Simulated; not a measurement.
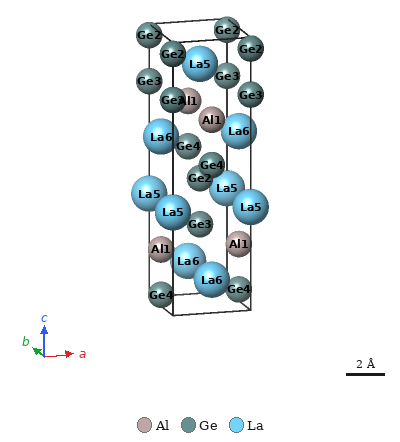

The starting structure (spheres-only view of the cell 2 times as large as that of the calculation, set on its symmetry axes, seen slightly off an axis; atoms are numbered from 1 in the order of the input). An atom can appear more than once, as a periodic image.

# La2AlGe3: geometry relaxation (part 1 of 3)

La2AlGe3 (Imm2, 6 atoms in the cell), computed with DFT r2SCAN, scalar-relativistic, plane waves, PAW, no spin polarisation.

The structure derives from a Materials Project entry. Figures and captions count atoms from 1; the log counts them from 0 in places.

Input file
```yaml
crystal:
  lattice:
    - [-2.17074173, 2.235452, 7.51221735]
    - [2.17074173, -2.235452, 7.51221735]
    - [2.17074173, 2.235452, -7.51221735]
  atoms:
    - { symbol: Al, position: [0.291883, 0.791883, 0.5] }
    - { symbol: Ge, position: [0.040858, 0.040858, 0.0] }
    - { symbol: Ge, position: [0.209528, 0.209528, 0.0] }
    - { symbol: Ge, position: [0.458036, 0.958036, 0.5] }
    - { symbol: La, position: [0.621594, 0.621594, 0.0] }
    - { symbol: La, position: [0.878101, 0.378101, 0.5] }
basis:
  ecutwfc: 500
kpoints:
  mp_grid: { grid: [10, 10, 10] }
hamiltonian:
  xc: r2scan
scf:
  occupations: { method: gaussian, width: 0.05 }
output:
  forces: true
  stress: true
  eigenvalues: true
  write_density: true
  write_potential: true
  elf: true
  volumetric_format: npy
relax:
  adjacent_minimum: "off"
  f_tol: 0.005
  max_steps: 80
  cell: { stress_tol: 0.05 }
```

Hardware: 8 threads of Intel Xeon @ 2.50GHz (Skylake/Cascade Lake), 32 GiB of memory available, shared host.

Command:
```bash
dft run input.yaml --threads 8 --pin off --max-ram 14336MiB --backend cpu --events-out ev --progress --plain --runs-dir out
```

What the program printed
```
basis.fft_grid_basis auto: the FFT boxes are laid along the combinations [[1, -1, 0], [0, 1, 0], [0, 1, 1]] of the cell's own vectors, 6.232, 8.133 and 4.341 Å long. The dense box has 48×60×32 points. Along the cell's own vectors, as sized, it would have 60×60×60, 2.34 times as many. Of the 4 symmetry operations that the crystal satisfies within crystal.symmetry.tolerance (time reversal apart; of a slab, those that keep its plane) the dense box along the cell's own vectors carries 4, and the one as laid loses 3 of those. basis.fft_grid_basis: typed keeps the cell's own vectors: state it where this run's energies or levels are differenced outside the engine with another run's, or held beside a run that keeps those vectors. Those combinations have planes normal to reciprocal vector 3, as the cell's own vectors have. Each planar average written beside output.write_density, output.write_potential has a row for each plane of the box: 32. The volumetric files lie along those combinations, not along the cell's own vectors: a cube or XSF file states them, and fields.json those of NumPy files.
Engine: dft, x86_64-unknown-linux-gnu
Pseudopotentials: kind: paw
Pseudopotential: Al, paw, valence charge 3, recommended cutoff 500 eV (meta_gga), Al.paw
Pseudopotential: Ge, paw, valence charge 14, recommended cutoff 500 eV (meta_gga), Ge.paw
Pseudopotential: La, paw, valence charge 11, recommended cutoff 500 eV (meta_gga), La.paw
Functional definition: r2SCAN
  parameter k0 = 0.174
  parameter k1 = 0.065
  parameter a1 = 4.9479
  exchange = r2scan_x(k0 = k0, k1 = k1, a1 = a1)
  correlation = r2scan_c
Crystal: 6 atoms, lattice volume = 145.815 Å³
Basis set: ecut = 500 eV, 3677 PW (Γ), FFT grids on a1−a2, a2, a2+a3, exchange–correlation on 192×240×128 points (64 copies of the dense FFT grid, shifted against one another)
Bands: 41, of which v1, the nominal top of the filled ones, is band 34 counted from 1 (33 counted from 0)
Symmetry: 4 space group operations
Space group: Imm2 (ITA 44), of the structure as read, at distance tolerance 5.3e-5 Å
k-points: 171 of 1000 (time reversal used)
Non-local potential: Al, projectors of the file, l = 0: 2, l = 1: 2, l = 2: 1
Non-local potential: Ge, projectors of the file, l = 0: 2, l = 1: 2, l = 2: 3, l = 3: 1
Non-local potential: La, projectors of the file, l = 0: 3, l = 1: 2, l = 2: 2, l = 3: 3
PAW form: soft (Blöchl's): semilocal exchange-correlation on the pseudo side does not see the compensation charge
PAW frozen core: Al, regenerated for the run's functional (the file was generated under x = pbe(κ = 0.804, μ = 0.2195149727645171), c = pbe(β = 0.06672455060314922))
PAW frozen core: Ge, regenerated for the run's functional (the file was generated under x = pbe(κ = 0.804, μ = 0.2195149727645171), c = pbe(β = 0.06672455060314922))
PAW frozen core: La, regenerated for the run's functional (the file was generated under x = pbe(κ = 0.804, μ = 0.2195149727645171), c = pbe(β = 0.06672455060314922))
PAW one-centre angular grid: Al, 302 points (default); XC on 160 Gauss nodes
PAW one-centre angular grid: Ge, 590 points (default); XC on 160 Gauss nodes
PAW one-centre angular grid: La, 974 points (default); XC on 160 Gauss nodes
Initial density: superposition of atomic densities (neutral atoms: chi_scale 0, normalization atom), corrected by the library's trained network
Initial wavefunctions: pseudopotential atomic-orbital guess
Functional: x = r2scan, c = r2scan; τ floored in thin density (d = 2e-4 eV/Å³)
SCF iter   1: F=—  HF=-25982.955998 eV  |F-HF|=—  |Δ(HF+E_count)|=         —  Δρ=8.50e-3  dr2=1.77e-1  dr2_τ=1.56e-2  ethr=1.77e-3  ⟨swp⟩=7.1  Hψ=28912  notcnv=0  defer=1
preconditioner: auto → Kerker (q_TF=auto, 2.397 Å⁻¹)  [metal: Δε(μ)=0.009 eV  Ē_g=10.894 eV  σ=0.050 eV  W_gap=0.11  n_scr=32 (ndim 8)  ℏωp=17.7 eV  f_vac=0.000  D(μ)=2.44/eV (n_scr^D=12)]
SCF iter   2: F=—  HF=-25983.053087 eV  |F-HF|=—  |Δ(HF+E_count)|=   9.71e-2  Δρ=4.47e-3  dr2=6.20e-2  dr2_τ=8.48e-4  ethr=2.64e-4  ⟨swp⟩=4.5  Hψ=16413  notcnv=0  defer=447
SCF iter   3: F=—  HF=-25983.042775 eV  |F-HF|=—  |Δ(HF+E_count)|=   1.03e-2  Δρ=1.95e-3  dr2=9.83e-3  dr2_τ=2.30e-4  ethr=9.26e-5  ⟨swp⟩=5.5  Hψ=14660  notcnv=0  defer=447
SCF iter   4: F=—  HF=-25983.041852 eV  |F-HF|=—  |Δ(HF+E_count)|=   9.23e-4  Δρ=6.46e-4  dr2=7.50e-4  dr2_τ=1.92e-5  ethr=1.47e-5  ⟨swp⟩=3.1  Hψ=13714  notcnv=0  defer=451
SCF iter   5: F=—  HF=-25983.042071 eV  |F-HF|=—  |Δ(HF+E_count)|=   2.19e-4  Δρ=2.61e-4  dr2=2.14e-4  dr2_τ=1.29e-6  ethr=1.12e-6  ⟨swp⟩=2.9  Hψ=13538  notcnv=0  defer=451
SCF iter   6: F=—  HF=-25983.042109 eV  |F-HF|=—  |Δ(HF+E_count)|=   3.82e-5  Δρ=7.85e-5  dr2=2.07e-5  dr2_τ=2.73e-7  ethr=3.20e-7  ⟨swp⟩=2.5  Hψ=12207  notcnv=0  defer=451
SCF iter   7: F=—  HF=-25983.042144 eV  |F-HF|=—  |Δ(HF+E_count)|=   3.56e-5  Δρ=3.34e-5  dr2=3.63e-6  dr2_τ=1.79e-8  ethr=3.09e-8  ⟨swp⟩=2.2  Hψ=10534  notcnv=0  defer=451
SCF iter   8: F=—  HF=-25983.042144 eV  |F-HF|=—  |Δ(HF+E_count)|=   2.27e-7  Δρ=1.41e-5  dr2=4.71e-7  dr2_τ=3.03e-9  ethr=5.42e-9  ⟨swp⟩=2.0  Hψ=11984  notcnv=0  defer=451
SCF iter   9: F=—  HF=-25983.042144 eV  |F-HF|=—  |Δ(HF+E_count)|=   7.08e-8  Δρ=6.35e-6  dr2=1.07e-7  dr2_τ=8.65e-10  ethr=1.49e-10  ⟨swp⟩=20.0  Hψ=63611  notcnv=0
SCF iter  10: F=-25983.042144 eV  HF=-25983.042144 eV  |F-HF|=1.20e-9  |Δ(HF+E_count)|=   1.09e-8  Δρ=1.43e-6  dr2=6.65e-9  dr2_τ=1.01e-10  ethr=1.49e-10  ⟨swp⟩=9.8  Hψ=47995  notcnv=0
SCF 1 converged in 10 iterations: F = -25983.042144 eV  dr2 = 6.65e-9
  greatest PAW one-centre occupation: 0.998 electrons in one spin orbital (limit 2), on the Ge atom at site 1 (counted from 0), in its partial waves of l = 2
relax step   1: F+E_penalty+E_count = -25983.04214399 eV  Δ(F+E_penalty+E_count) = +0.000e0 eV  max|allowed force component| = 1.277e-1 eV/Å  Δτ_max = 0.0000 Å  P = -1.274 GPa  Ω = 145.815 Å³  (10 SCF iters, dr2 threshold 1.00e-7 eV, accepted)
Crystal: 6 atoms, lattice volume = 142.721 Å³
Basis set: ecut = 500 eV, 3637 PW (Γ), FFT grids on a1−a2, a2, a2+a3, exchange–correlation on 192×240×128 points (64 copies of the dense FFT grid, shifted against one another)
Initial density: handed on by an earlier stage of this run
Initial wavefunctions: those handed on with the density
iter 1 solved again at ethr=2.06e-5 eV; its pass at ethr=3.10e-3 eV (dr2=1.38e-2 eV) is discarded
SCF iter   1: F=—  HF=-25983.036806 eV  |F-HF|=—  |Δ(HF+E_count)|=         —  Δρ=1.62e-3  dr2=1.40e-2  dr2_τ=5.67e-3  ethr=2.06e-5  ⟨swp⟩=1.6  Hψ=45394  notcnv=0
preconditioner: auto → Kerker (q_TF=auto, 2.405 Å⁻¹)  [metal: Δε(μ)=0.002 eV  Ē_g=10.768 eV  σ=0.050 eV  W_gap=0.03  n_scr=32 (ndim 8)  ℏωp=17.9 eV  f_vac=0.000  D(μ)=3.00/eV (n_scr^D=20)]
SCF iter   2: F=—  HF=-25983.059966 eV  |F-HF|=—  |Δ(HF+E_count)|=   2.32e-2  Δρ=1.01e-3  dr2=6.01e-3  dr2_τ=2.72e-5  ethr=2.06e-5  ⟨swp⟩=2.0  Hψ=13435  notcnv=0
SCF iter   3: F=—  HF=-25983.059214 eV  |F-HF|=—  |Δ(HF+E_count)|=   7.52e-4  Δρ=2.93e-4  dr2=5.33e-4  dr2_τ=7.93e-6  ethr=8.97e-6  ⟨swp⟩=2.0  Hψ=8201  notcnv=0
SCF iter   4: F=—  HF=-25983.059237 eV  |F-HF|=—  |Δ(HF+E_count)|=   2.23e-5  Δρ=1.71e-4  dr2=6.65e-5  dr2_τ=1.16e-6  ethr=7.95e-7  ⟨swp⟩=2.0  Hψ=11911  notcnv=0
SCF iter   5: F=—  HF=-25983.059255 eV  |F-HF|=—  |Δ(HF+E_count)|=   1.83e-5  Δρ=9.40e-5  dr2=2.05e-5  dr2_τ=2.32e-7  ethr=9.92e-8  ⟨swp⟩=2.0  Hψ=12311  notcnv=0
SCF iter   6: F=—  HF=-25983.059258 eV  |F-HF|=—  |Δ(HF+E_count)|=   3.35e-6  Δρ=2.57e-5  dr2=1.50e-6  dr2_τ=2.25e-8  ethr=3.06e-8  ⟨swp⟩=2.0  Hψ=12419  notcnv=0
SCF iter   7: F=-25983.059258 eV  HF=-25983.059258 eV  |F-HF|=1.82e-7  |Δ(HF+E_count)|=   2.12e-7  Δρ=1.07e-5  dr2=1.70e-7  dr2_τ=5.74e-9  ethr=8.96e-10  ⟨swp⟩=15.4  Hψ=71963  notcnv=0
SCF 2 converged in 7 iterations: F = -25983.059258 eV  dr2 = 1.70e-7
relax step   2: F+E_penalty+E_count = -25983.05925825 eV  Δ(F+E_penalty+E_count) = -1.711e-2 eV  max|allowed force component| = 8.148e-2 eV/Å  Δτ_max = 0.0211 Å  P = +0.241 GPa  Ω = 142.721 Å³  energy of the carried Pulay correction = +7.430e-4 eV  (7 SCF iters, dr2 threshold 6.00e-7 eV, accepted)
Crystal: 6 atoms, lattice volume = 142.950 Å³
Basis set: ecut = 500 eV, 3645 PW (Γ), FFT grids on a1−a2, a2, a2+a3, exchange–correlation on 192×240×128 points (64 copies of the dense FFT grid, shifted against one another)
iter 1 solved again at ethr=6.31e-6 eV; its pass at ethr=3.10e-3 eV (dr2=4.23e-3 eV) is discarded
SCF iter   1: F=—  HF=-25983.059296 eV  |F-HF|=—  |Δ(HF+E_count)|=         —  Δρ=8.87e-4  dr2=4.26e-3  dr2_τ=1.31e-3  ethr=6.31e-6  ⟨swp⟩=2.4  Hψ=43310  notcnv=0
preconditioner: auto → Kerker (q_TF=auto, 2.405 Å⁻¹)  [metal: Δε(μ)=0.006 eV  Ē_g=10.763 eV  σ=0.050 eV  W_gap=0.07  n_scr=32 (ndim 8)  ℏωp=17.8 eV  f_vac=0.000  D(μ)=2.64/eV (n_scr^D=12)]
SCF iter   2: F=—  HF=-25983.063301 eV  |F-HF|=—  |Δ(HF+E_count)|=   4.01e-3  Δρ=5.33e-4  dr2=1.81e-3  dr2_τ=6.34e-6  ethr=6.31e-6  ⟨swp⟩=2.1  Hψ=12783  notcnv=0
SCF iter   3: F=—  HF=-25983.063045 eV  |F-HF|=—  |Δ(HF+E_count)|=   2.56e-4  Δρ=1.42e-4  dr2=1.10e-4  dr2_τ=1.91e-6  ethr=2.70e-6  ⟨swp⟩=2.0  Hψ=8271  notcnv=0
SCF iter   4: F=—  HF=-25983.063080 eV  |F-HF|=—  |Δ(HF+E_count)|=   3.50e-5  Δρ=8.59e-5  dr2=1.97e-5  dr2_τ=3.23e-7  ethr=1.64e-7  ⟨swp⟩=2.0  Hψ=8222  notcnv=0
SCF iter   5: F=—  HF=-25983.063086 eV  |F-HF|=—  |Δ(HF+E_count)|=   6.09e-6  Δρ=3.74e-5  dr2=3.36e-6  dr2_τ=3.25e-8  ethr=2.93e-8  ⟨swp⟩=2.1  Hψ=12149  notcnv=0
SCF iter   6: F=-25983.063086 eV  HF=-25983.063086 eV  |F-HF|=5.34e-8  |Δ(HF+E_count)|=   1.90e-8  Δρ=1.35e-5  dr2=5.04e-7  dr2_τ=4.69e-9  ethr=8.96e-10  ⟨swp⟩=15.1  Hψ=71390  notcnv=0
the search or the solves at the SCF's close seem to have found levels that the self-consistency loop had missed (the run counts 1). By its estimate they hold under 1e-12 electrons; where the run keeps them, the occupations were computed again with them
SCF 3 converged in 6 iterations: F = -25983.063086 eV  dr2 = 5.04e-7
relax step   3: F+E_penalty+E_count = -25983.06308559 eV  Δ(F+E_penalty+E_count) = -3.827e-3 eV  max|allowed force component| = 3.609e-2 eV/Å  Δτ_max = 0.0121 Å  P = +0.130 GPa  Ω = 142.950 Å³  energy of the carried Pulay correction = +6.874e-4 eV  (6 SCF iters, dr2 threshold 6.00e-7 eV, accepted)
Crystal: 6 atoms, lattice volume = 143.282 Å³
Basis set: ecut = 500 eV, 3641 PW (Γ), FFT grids on a1−a2, a2, a2+a3, exchange–correlation on 192×240×128 points (64 copies of the dense FFT grid, shifted against one another)
iter 1 solved again at ethr=2.68e-6 eV; its pass at ethr=3.10e-3 eV (dr2=1.79e-3 eV) is discarded
SCF iter   1: F=—  HF=-25983.063601 eV  |F-HF|=—  |Δ(HF+E_count)|=         —  Δρ=7.26e-4  dr2=1.74e-3  dr2_τ=5.09e-4  ethr=2.68e-6  ⟨swp⟩=2.3  Hψ=43191  notcnv=0
preconditioner: auto → Kerker (q_TF=auto, 2.404 Å⁻¹)  [metal: Δε(μ)=0.005 eV  Ē_g=10.762 eV  σ=0.050 eV  W_gap=0.06  n_scr=32 (ndim 8)  ℏωp=17.8 eV  f_vac=0.000  D(μ)=2.97/eV (n_scr^D=20)]
SCF iter   2: F=—  HF=-25983.064923 eV  |F-HF|=—  |Δ(HF+E_count)|=   1.32e-3  Δρ=4.13e-4  dr2=5.97e-4  dr2_τ=3.41e-6  ethr=2.60e-6  ⟨swp⟩=2.0  Hψ=12750  notcnv=0
SCF iter   3: F=—  HF=-25983.064862 eV  |F-HF|=—  |Δ(HF+E_count)|=   6.09e-5  Δρ=1.27e-4  dr2=5.06e-5  dr2_τ=5.82e-7  ethr=8.92e-7  ⟨swp⟩=2.0  Hψ=8195  notcnv=0
SCF iter   4: F=—  HF=-25983.064896 eV  |F-HF|=—  |Δ(HF+E_count)|=   3.38e-5  Δρ=6.27e-5  dr2=9.21e-6  dr2_τ=1.30e-7  ethr=7.55e-8  ⟨swp⟩=2.2  Hψ=11014  notcnv=0
SCF iter   5: F=—  HF=-25983.064899 eV  |F-HF|=—  |Δ(HF+E_count)|=   3.01e-6  Δρ=2.66e-5  dr2=1.47e-6  dr2_τ=1.61e-8  ethr=1.38e-8  ⟨swp⟩=2.0  Hψ=11338  notcnv=0
SCF iter   6: F=-25983.064899 eV  HF=-25983.064899 eV  |F-HF|=1.70e-8  |Δ(HF+E_count)|=   4.17e-7  Δρ=7.46e-6  dr2=1.11e-7  dr2_τ=1.49e-9  ethr=3.22e-10  ⟨swp⟩=12.1  Hψ=64188  notcnv=0
SCF 4 converged in 6 iterations: F = -25983.064899 eV  dr2 = 1.11e-7
relax step   4: F+E_penalty+E_count = -25983.06489925 eV  Δ(F+E_penalty+E_count) = -1.814e-3 eV  max|allowed force component| = 5.931e-2 eV/Å  Δτ_max = 0.0056 Å  P = -0.011 GPa  Ω = 143.282 Å³  energy of the carried Pulay correction = +6.071e-4 eV  (6 SCF iters, dr2 threshold 2.16e-7 eV, accepted)
Crystal: 6 atoms, lattice volume = 143.444 Å³
iter 1 solved again at ethr=5.44e-6 eV; its pass at ethr=3.10e-3 eV (dr2=3.64e-3 eV) is discarded
SCF iter   1: F=—  HF=-25983.063932 eV  |F-HF|=—  |Δ(HF+E_count)|=         —  Δρ=1.29e-3  dr2=3.71e-3  dr2_τ=2.52e-3  ethr=5.44e-6  ⟨swp⟩=2.1  Hψ=46020  notcnv=0
preconditioner: auto → Kerker (q_TF=auto, 2.403 Å⁻¹)  [metal: Δε(μ)=0.005 eV  Ē_g=10.770 eV  σ=0.050 eV  W_gap=0.06  n_scr=32 (ndim 8)  ℏωp=17.8 eV  f_vac=0.000  D(μ)=2.50/eV (n_scr^D=12)]
SCF iter   2: F=—  HF=-25983.068471 eV  |F-HF|=—  |Δ(HF+E_count)|=   4.54e-3  Δρ=7.62e-4  dr2=1.27e-3  dr2_τ=9.75e-6  ethr=5.44e-6  ⟨swp⟩=2.0  Hψ=12689  notcnv=0
SCF iter   3: F=—  HF=-25983.068395 eV  |F-HF|=—  |Δ(HF+E_count)|=   7.64e-5  Δρ=2.14e-4  dr2=1.23e-4  dr2_τ=1.41e-6  ethr=1.89e-6  ⟨swp⟩=2.0  Hψ=8205  notcnv=0
SCF iter   4: F=—  HF=-25983.068443 eV  |F-HF|=—  |Δ(HF+E_count)|=   4.81e-5  Δρ=9.50e-5  dr2=1.90e-5  dr2_τ=2.47e-7  ethr=1.84e-7  ⟨swp⟩=2.8  Hψ=12301  notcnv=0
SCF iter   5: F=—  HF=-25983.068449 eV  |F-HF|=—  |Δ(HF+E_count)|=   6.72e-6  Δρ=4.62e-5  dr2=3.66e-6  dr2_τ=4.26e-8  ethr=2.83e-8  ⟨swp⟩=2.0  Hψ=12109  notcnv=0
SCF iter   6: F=—  HF=-25983.068450 eV  |F-HF|=—  |Δ(HF+E_count)|=   5.64e-7  Δρ=1.33e-5  dr2=2.88e-7  dr2_τ=3.94e-9  ethr=5.46e-9  ⟨swp⟩=3.0  Hψ=13109  notcnv=0
SCF iter   7: F=-25983.068450 eV  HF=-25983.068450 eV  |F-HF|=1.25e-8  |Δ(HF+E_count)|=   1.60e-7  Δρ=4.55e-6  dr2=3.86e-8  dr2_τ=9.73e-10  ethr=3.28e-10  ⟨swp⟩=13.7  Hψ=60634  notcnv=0
the search or the solves at the SCF's close seem to have found levels that the self-consistency loop had missed (the run counts 1). By its estimate they hold under 1e-12 electrons; where the run keeps them, the occupations were computed again with them
SCF 5 converged in 7 iterations: F = -25983.068450 eV  dr2 = 3.86e-8
relax step   5: F+E_penalty+E_count = -25983.06845020 eV  Δ(F+E_penalty+E_count) = -3.551e-3 eV  max|allowed force component| = 5.613e-2 eV/Å  Δτ_max = 0.0181 Å  P = -0.011 GPa  Ω = 143.444 Å³  energy of the carried Pulay correction = +5.679e-4 eV  (7 SCF iters, dr2 threshold 2.20e-7 eV, accepted)
Crystal: 6 atoms, lattice volume = 143.626 Å³
iter 1 solved again at ethr=8.55e-6 eV; its pass at ethr=3.10e-3 eV (dr2=5.73e-3 eV) is discarded
```

Run time: the r2SCAN cell relaxation behind this (6 atoms in its input) needed 10 min of wall time on 8 threads of Intel Xeon Platinum 8175M (Skylake/Cascade Lake). The machine was shared, so the time is rough. The program was a development build.
